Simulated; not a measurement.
# Geometry relaxation of Ta12H (part 1 of 2)

System: Ta12H (slab, 13 atoms in the cell).
Method: DFT PBE, scalar-relativistic, plane waves, PAW, PAW set soft_1, no spin polarisation.

The structure derives from an entry of the Crystallography Open Database. The input holds or restrains some coordinates. Forces given for the steps count only the free coordinates. Figures and captions count atoms from 1; the log counts them from 0 in places.

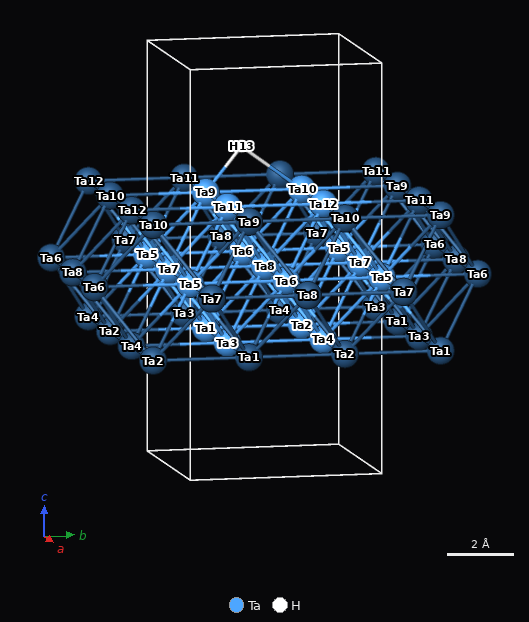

*The starting structure (ball-and-stick view of the cell of the calculation, with the vacuum cut short, seen slightly off an axis; neighbours outside the cell are drawn fainter; atoms are numbered from 1 in the order of the input). An atom can appear more than once, as a periodic image.*

## Summary

```json
{"quantity": "outcome", "value": "converged under the restraints of the input"}
{"quantity": "electrons treated", "value": "157"}
{"quantity": "free energy", "value": "−119201.0698 eV"}
{"quantity": "work function, top face", "value": "4.58 eV"}
{"quantity": "work function, bottom face", "value": "4.58 eV"}
{"quantity": "Fermi energy", "value": "2.967 eV"}
{"quantity": "gap on the k-point mesh", "value": "none (metallic)"}
{"quantity": "final volume", "value": "701.80 Å³"}
{"quantity": "work function (upper face)", "value": "4.58 eV"}
{"quantity": "largest force (length of the vector) at the end, held atoms and coordinates included", "value": "0.860 eV/Å"}
{"quantity": "hardware", "value": "4 threads of Intel Xeon (Sapphire Rapids), 64 GiB of memory available, shared host"}
{"quantity": "wall time", "value": "41 s (CPU time 2.6 min)"}
{"quantity": "peak memory", "value": "1.9 GiB"}
```

## Remarks

Spin–orbit coupling is left out, which matters for Ta.

## Input
```yaml
crystal:
  lattice:
    - [5.9723607044, 0.0, 0.0]
    - [0.0, 5.9723607044, 0.0]
    - [0.0, 0.0, 19.675382753]
  atoms:
    - { symbol: Ta, position: [0.25, 0.25, 0.2032997299] }
    - { symbol: Ta, position: [0.25, 0.75, 0.2032997299] }
    - { symbol: Ta, position: [0.75, 0.25, 0.2032997299] }
    - { symbol: Ta, position: [0.75, 0.75, 0.2032997299] }
    - { symbol: Ta, position: [0.0, 0.0, 0.3094166865] }
    - { symbol: Ta, position: [0.0, 0.5, 0.3094166865] }
    - { symbol: Ta, position: [0.5, 0.0, 0.3094166865] }
    - { symbol: Ta, position: [0.5, 0.5, 0.3094166865] }
    - { symbol: Ta, position: [0.25, 0.25, 0.4155132764] }
    - { symbol: Ta, position: [0.25, 0.75, 0.4155132764] }
    - { symbol: Ta, position: [0.75, 0.25, 0.4155132764] }
    - { symbol: Ta, position: [0.75, 0.75, 0.4155132764] }
    - { symbol: H, position: [0.3333333333, 0.4166666667, 0.4893790693] }
basis:
  ecutwfc: 420
kpoints:
  mp_grid: { grid: [5, 5, 1] }
hamiltonian:
  xc: pbe
  pseudopotentials: { kind: paw, paw: { folder: soft_1 } }
scf:
  occupations: { method: gaussian, width: 0.1 }
output:
  forces: true
  eigenvalues: true
relax:
  adjacent_minimum: "off"
  f_tol: 0.025
  max_steps: 16
  constraints:
    - { sites: [0, 1, 2, 3, 4, 5, 6, 7, 8, 9, 10, 11] }
    - { sites: [12], fix: xy }
efield:
  axis: 3
  dipole_correction: true
  ramp_width: 0.04
```

Launched with:
```bash
dft run input.yaml --threads 4 --pin off --max-ram 12288MiB --backend cpu --events-out ev --progress --plain --runs-dir out
```

## What the program printed
```
Engine: dft, x86_64-unknown-linux-gnu
Pseudopotentials: kind: paw
Pseudopotential: Ta, paw, valence charge 13, recommended cutoff 420 eV (normal), [file]
Pseudopotential: H, paw, valence charge 1, recommended cutoff 420 eV (normal), [file]
Functional definition: PBE
  parameter kappa = 0.804
  parameter beta = 0.06672455060314922
  exchange = pbe_x(kappa = kappa, mu = beta*pi^2/3)
  correlation = pbe_c(beta = beta)
Crystal: 13 atoms, lattice volume = 701.803 Å³
Basis set: ecut = 420 eV, 13665 PW (Γ), exchange–correlation on 80×80×270 points (8 copies of the dense FFT grid, shifted against one another)
Bands: 95, of which v1, the nominal top of the filled ones, is band 79 counted from 1 (78 counted from 0)
Symmetry: 1 space group operations
Space group: P1 (ITA 1), of the structure as read, at distance tolerance 8.9e-5 Å
k-points: 13 of 25 (time reversal used)
Non-local potential: Ta, projectors of the file, l = 0: 3, l = 1: 2, l = 2: 2, l = 3: 1
Non-local potential: H, projectors of the file, l = 0: 2, l = 1: 1
PAW form: soft (Blöchl's): semilocal exchange-correlation on the pseudo side does not see the compensation charge
PAW one-centre angular grid: Ta, 590 points (default); XC on 64 Gauss nodes
PAW one-centre angular grid: H, 110 points (default); XC on 64 Gauss nodes
Initial density: superposition of atomic densities (neutral atoms: chi_scale 0, normalization atom)
Initial wavefunctions: pseudopotential atomic-orbital guess
Functional: x = pbe(κ = 0.804, μ = 0.2195149727645171), c = pbe(β = 0.06672455060314922)
SCF iter   1: F=—  HF=-119210.413403 eV  |F-HF|=—  |Δ(HF+E_count)|=         —  Δρ=4.14e-2  dr2=9.29e1  ethr=3.10e-3  p=-0.000 e·Å  D=-1.07e-6 V/Å  ΔV_dip=0.00 eV  dr2_dipole=7.53e-1  V_vac-E_F(+/−)=6.54/6.54 eV  ⟨swp⟩=9.6  Hψ=6139  notcnv=0
efield: sawtooth ramp at fractional position 0.8263 (placed from the atoms, in the widest stretch of the axis that holds none; the zero of the levels goes with the place), width 0.0400; the density the first Hamiltonian is built on has a dipole p = -0.000 e·Å; the dipole correction subtracts the counter field D = -1.07e-6 V/Å, which shifts the + side's vacuum level by +0.00 eV against the − side's; the planar-averaged density in the ramp window peaks in size at 4.0e-6 e/Å³
preconditioner: auto → LDOS  [metal: Δε(μ)=0.003 eV  Ē_g=3.789 eV  σ=0.100 eV  W_gap=0.02  n_scr=96 (ndim 8)  ℏωp=10.9 eV  f_vac=0.554  D(μ)=21.10/eV (n_scr^D=138)  β→1.0]
SCF iter   2: F=—  HF=-119201.887856 eV  |F-HF|=—  |Δ(HF+E_count)|=    8.53e0  Δρ=2.29e-2  dr2=1.19e1  ethr=3.10e-3  p=0.012 e·Å  D=2.97e-3 V/Å  ΔV_dip=-0.06 eV  dr2_dipole=8.04e-2  V_vac-E_F(+/−)=3.90/3.96 eV  ⟨swp⟩=4.0  Hψ=2910  notcnv=0  defer=69
SCF iter   3: F=—  HF=-119201.157209 eV  |F-HF|=—  |Δ(HF+E_count)|=   7.31e-1  Δρ=6.04e-3  dr2=6.50e-1  ethr=3.10e-3  p=-0.006 e·Å  D=-1.61e-3 V/Å  ΔV_dip=0.03 eV  dr2_dipole=1.39e-2  V_vac-E_F(+/−)=4.83/4.80 eV  ⟨swp⟩=3.0  Hψ=2513  notcnv=0  defer=74
SCF iter   4: F=—  HF=-119201.064312 eV  |F-HF|=—  |Δ(HF+E_count)|=   9.29e-2  Δρ=1.81e-3  dr2=2.02e-2  ethr=4.14e-4  p=-0.000 e·Å  D=-7.30e-5 V/Å  ΔV_dip=0.00 eV  dr2_dipole=9.76e-7  V_vac-E_F(+/−)=4.64/4.64 eV  ⟨swp⟩=2.3  Hψ=2103  notcnv=0  defer=74
SCF iter   5: F=—  HF=-119201.068525 eV  |F-HF|=—  |Δ(HF+E_count)|=   4.21e-3  Δρ=6.81e-4  dr2=5.28e-3  ethr=1.29e-5  p=-0.003 e·Å  D=-7.09e-4 V/Å  ΔV_dip=0.01 eV  dr2_dipole=1.49e-4  V_vac-E_F(+/−)=4.61/4.60 eV  ⟨swp⟩=2.9  Hψ=2263  notcnv=0  defer=74
SCF iter   6: F=—  HF=-119201.068598 eV  |F-HF|=—  |Δ(HF+E_count)|=   7.38e-5  Δρ=1.61e-4  dr2=3.69e-4  ethr=3.36e-6  p=-0.001 e·Å  D=-3.22e-4 V/Å  ΔV_dip=0.01 eV  dr2_dipole=7.43e-6  V_vac-E_F(+/−)=4.59/4.59 eV  ⟨swp⟩=2.0  Hψ=1957  notcnv=0  defer=74
SCF iter   7: F=—  HF=-119201.068623 eV  |F-HF|=—  |Δ(HF+E_count)|=   2.50e-5  Δρ=5.66e-5  dr2=4.13e-5  ethr=2.35e-7  p=-0.001 e·Å  D=-2.12e-4 V/Å  ΔV_dip=0.00 eV  dr2_dipole=1.62e-6  V_vac-E_F(+/−)=4.58/4.58 eV  ⟨swp⟩=2.7  Hψ=2083  notcnv=0  defer=74
SCF iter   8: F=-119201.068638 eV  HF=-119201.068636 eV  |F-HF|=1.89e-6  |Δ(HF+E_count)|=   1.29e-5  Δρ=1.74e-5  dr2=2.99e-6  ethr=9.95e-9  p=-0.000 e·Å  D=-9.98e-5 V/Å  ΔV_dip=0.00 eV  dr2_dipole=4.51e-8  V_vac-E_F(+/−)=4.58/4.58 eV  ⟨swp⟩=18.5  Hψ=6723  notcnv=0
SCF 1 converged in 8 iterations: F = -119201.068638 eV  dr2 = 2.99e-6
  greatest PAW one-centre occupation: 0.999 electrons in one spin orbital (limit 2), on the Ta atom at site 7 (counted from 0), in its partial waves of l = 0
relax step   1: F+E_penalty+E_count = -119201.06863827 eV  Δ(F+E_penalty+E_count) = +0.000e0 eV  max|allowed force component| = 1.222e-1 eV/Å  Δτ_max = 0.0000 Å  (8 SCF iters, dr2 threshold 1.56e-5 eV, accepted)
Initial density: handed on by an earlier stage of this run
Initial wavefunctions: those handed on with the density
iter 1 solved again at ethr=3.11e-6 eV; its pass at ethr=3.10e-3 eV (dr2=4.88e-3 eV) is discarded
SCF iter   1: F=—  HF=-119201.069831 eV  |F-HF|=—  |Δ(HF+E_count)|=         —  Δρ=6.52e-4  dr2=4.79e-3  ethr=3.11e-6  p=-0.000 e·Å  D=-9.95e-5 V/Å  ΔV_dip=0.00 eV  dr2_dipole=2.39e-4  V_vac-E_F(+/−)=4.58/4.58 eV  ⟨swp⟩=2.0  Hψ=3239  notcnv=0  defer=4
efield: sawtooth ramp at fractional position 0.8263 (handed on by an earlier solve), width 0.0400; the density the first Hamiltonian is built on has a dipole p = -0.000 e·Å; the dipole correction subtracts the counter field D = -9.95e-5 V/Å, which shifts the + side's vacuum level by +0.00 eV against the − side's; the planar-averaged density in the ramp window peaks in size at 5.3e-6 e/Å³
preconditioner: auto → LDOS  [metal: Δε(μ)=0.027 eV  Ē_g=3.238 eV  σ=0.100 eV  W_gap=0.15  n_scr=96 (ndim 8)  ℏωp=10.9 eV  f_vac=0.557  D(μ)=17.02/eV (n_scr^D=92)  β→1.0]
SCF iter   2: F=—  HF=-119201.069137 eV  |F-HF|=—  |Δ(HF+E_count)|=   6.95e-4  Δρ=1.83e-4  dr2=3.84e-4  ethr=3.05e-6  p=-0.003 e·Å  D=-6.87e-4 V/Å  ΔV_dip=0.01 eV  dr2_dipole=5.51e-6  V_vac-E_F(+/−)=4.59/4.58 eV  ⟨swp⟩=2.0  Hψ=1591  notcnv=0  defer=4
SCF iter   3: F=—  HF=-119201.069144 eV  |F-HF|=—  |Δ(HF+E_count)|=   6.86e-6  Δρ=5.07e-5  dr2=4.67e-5  ethr=2.45e-7  p=-0.002 e·Å  D=-5.63e-4 V/Å  ΔV_dip=0.01 eV  dr2_dipole=4.71e-6  V_vac-E_F(+/−)=4.59/4.58 eV  ⟨swp⟩=3.0  Hψ=2467  notcnv=0  defer=4
SCF iter   4: F=—  HF=-119201.069142 eV  |F-HF|=—  |Δ(HF+E_count)|=   1.31e-6  Δρ=1.42e-5  dr2=4.03e-6  ethr=2.98e-8  p=-0.002 e·Å  D=-5.59e-4 V/Å  ΔV_dip=0.01 eV  dr2_dipole=7.66e-7  V_vac-E_F(+/−)=4.59/4.58 eV  ⟨swp⟩=2.5  Hψ=1892  notcnv=0  defer=4
SCF iter   5: F=-119201.069142 eV  HF=-119201.069143 eV  |F-HF|=1.83e-7  |Δ(HF+E_count)|=   3.12e-7  Δρ=3.96e-6  dr2=3.71e-7  ethr=5.94e-10  p=-0.002 e·Å  D=-5.58e-4 V/Å  ΔV_dip=0.01 eV  dr2_dipole=1.07e-7  V_vac-E_F(+/−)=4.59/4.58 eV  ⟨swp⟩=12.5  Hψ=5411  notcnv=0
SCF 2 converged in 5 iterations: F = -119201.069142 eV  dr2 = 3.71e-7
relax step   2: F+E_penalty+E_count = -119201.06914238 eV  Δ(F+E_penalty+E_count) = -5.041e-4 eV  max|allowed force component| = 9.042e-2 eV/Å  Δτ_max = 0.0346 Å  (5 SCF iters, dr2 threshold 9.33e-7 eV, accepted)
SCF iter   1: F=—  HF=-119201.069981 eV  |F-HF|=—  |Δ(HF+E_count)|=         —  Δρ=2.93e-4  dr2=9.55e-4  ethr=6.23e-6  p=-0.002 e·Å  D=-5.58e-4 V/Å  ΔV_dip=0.01 eV  dr2_dipole=4.34e-5  V_vac-E_F(+/−)=4.59/4.58 eV  ⟨swp⟩=2.1  Hψ=1940  notcnv=0  defer=2
efield: sawtooth ramp at fractional position 0.8263 (handed on by an earlier solve), width 0.0400; the density the first Hamiltonian is built on has a dipole p = -0.002 e·Å; the dipole correction subtracts the counter field D = -5.58e-4 V/Å, which shifts the + side's vacuum level by +0.01 eV against the − side's; the planar-averaged density in the ramp window peaks in size at 5.3e-6 e/Å³
preconditioner: auto → LDOS  [metal: Δε(μ)=0.027 eV  Ē_g=3.240 eV  σ=0.100 eV  W_gap=0.15  n_scr=96 (ndim 8)  ℏωp=10.9 eV  f_vac=0.557  D(μ)=16.99/eV (n_scr^D=92)  β→1.0]
SCF iter   2: F=—  HF=-119201.069831 eV  |F-HF|=—  |Δ(HF+E_count)|=   1.49e-4  Δρ=8.15e-5  dr2=7.30e-5  ethr=6.08e-7  p=-0.001 e·Å  D=-2.57e-4 V/Å  ΔV_dip=0.01 eV  dr2_dipole=1.05e-6  V_vac-E_F(+/−)=4.58/4.58 eV  ⟨swp⟩=2.4  Hψ=1829  notcnv=0  defer=2
SCF iter   3: F=—  HF=-119201.069826 eV  |F-HF|=—  |Δ(HF+E_count)|=   5.37e-6  Δρ=2.29e-5  dr2=8.88e-6  ethr=4.65e-8  p=-0.001 e·Å  D=-3.10e-4 V/Å  ΔV_dip=0.01 eV  dr2_dipole=7.20e-7  V_vac-E_F(+/−)=4.58/4.58 eV  ⟨swp⟩=3.0  Hψ=2472  notcnv=0  defer=2
SCF iter   4: F=—  HF=-119201.069826 eV  |F-HF|=—  |Δ(HF+E_count)|=   1.31e-7  Δρ=6.30e-6  dr2=7.48e-7  ethr=5.66e-9  p=-0.001 e·Å  D=-3.03e-4 V/Å  ΔV_dip=0.01 eV  dr2_dipole=1.03e-7  V_vac-E_F(+/−)=4.58/4.58 eV  ⟨swp⟩=2.4  Hψ=1939  notcnv=0  defer=2
SCF iter   5: F=-119201.069826 eV  HF=-119201.069826 eV  |F-HF|=2.55e-8  |Δ(HF+E_count)|=   1.34e-7  Δρ=1.72e-6  dr2=6.84e-8  ethr=6.37e-11  p=-0.001 e·Å  D=-2.98e-4 V/Å  ΔV_dip=0.01 eV  dr2_dipole=1.37e-8  V_vac-E_F(+/−)=4.58/4.58 eV  ⟨swp⟩=11.2  Hψ=5769  notcnv=0
SCF 3 converged in 5 iterations: F = -119201.069826 eV  dr2 = 6.84e-8
relax step   3: F+E_penalty+E_count = -119201.06982608 eV  Δ(F+E_penalty+E_count) = -6.837e-4 eV  max|allowed force component| = 3.580e-3 eV/Å  Δτ_max = 0.0156 Å  (5 SCF iters, accepted)
```

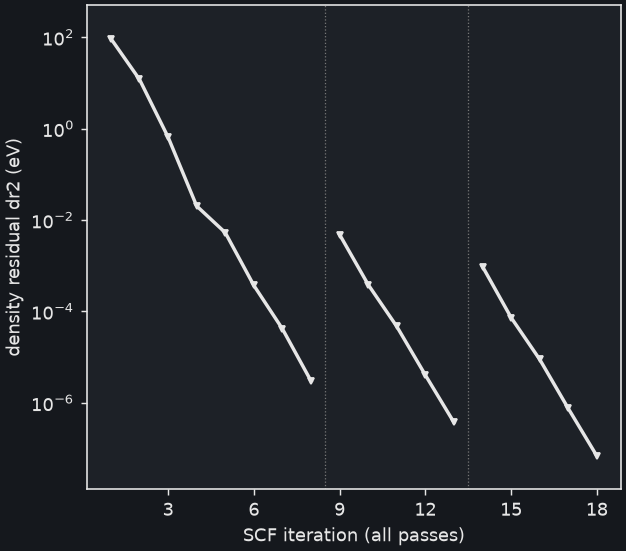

*Convergence of the self-consistent field: density residual dr2 against the SCF iteration. The dotted lines part the SCF passes of the relaxation: geometry steps, rejected trials and re-solves on a re-selected basis.*

The passes take 8, 5 and 5 iterations.

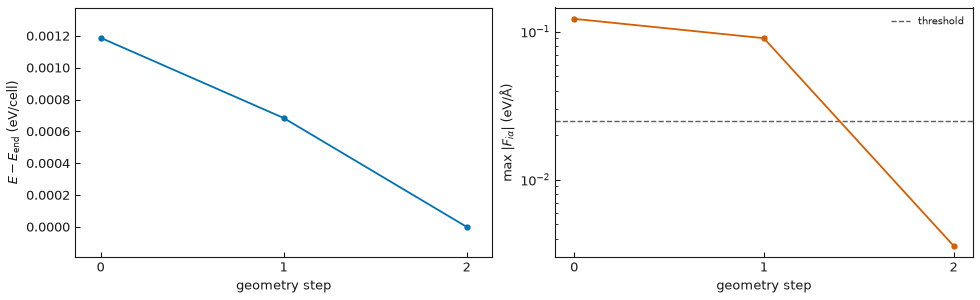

*Progress of the restrained relaxation, step by step (the first geometry is step 0 here and step 1 in the log).*

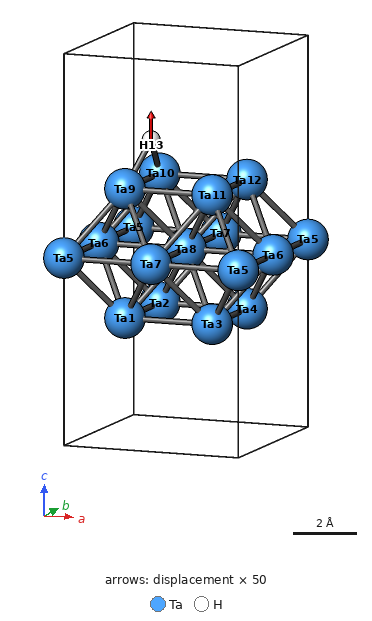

*The starting structure with the displacements as red arrows, magnified 50 times (ball-and-stick view of the cell of the calculation, with the vacuum cut short, seen slightly off an axis).*

The energy falls by 1.2 meV per cell of the calculation in 2 geometry steps. The largest force component goes from 0.12 to 0.0036 eV/Å. The atom that moves furthest is H13 (0.019 Å). Ta stays in place. The lattice vectors keep their values. Among the contacts that change: Ta9–H13 1.830 → 1.846 Å, Ta10–H13 2.515 → 2.526 Å. (Atoms are counted from 1 in the order of the input.)
